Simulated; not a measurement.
# Counting the atoms in a cell of SiP₂

SiP₂, cubic, space group Pa3̄ (No. 205), with a = 5.631 Å. Cell and atoms were relaxed with PBEsol with D3(BJ) dispersion.

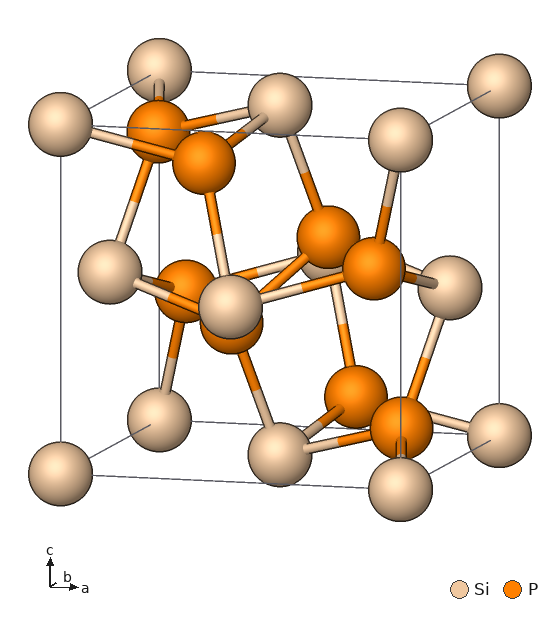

An atom on a face belongs half to this cell, one on an edge a quarter and one at a corner an eighth, since the neighbouring cells share it. That gives:

| element | place | drawn | share of each | atoms |
| --- | --- | --- | --- | --- |
| Si | at a corner | 8 | 1/8 | 1 |
| Si | on a face | 6 | 1/2 | 3 |
| P | inside | 8 | 1 | 8 |

So the cell holds 4 Si and 8 P, which is four formula units of SiP₂.

Its volume is 178.57 Å³ and the atoms in it weigh 360.13 u, so the density is 360.13 × 1.6605 / 178.57 = 3.35 g/cm³.

Run time: 13 s on 4 threads of Arm Neoverse V2, shared host (cell relaxation, PBEsol+D3(BJ), SiP2, 12 atoms, k-mesh 6×6×6, cutoff 420 eV).
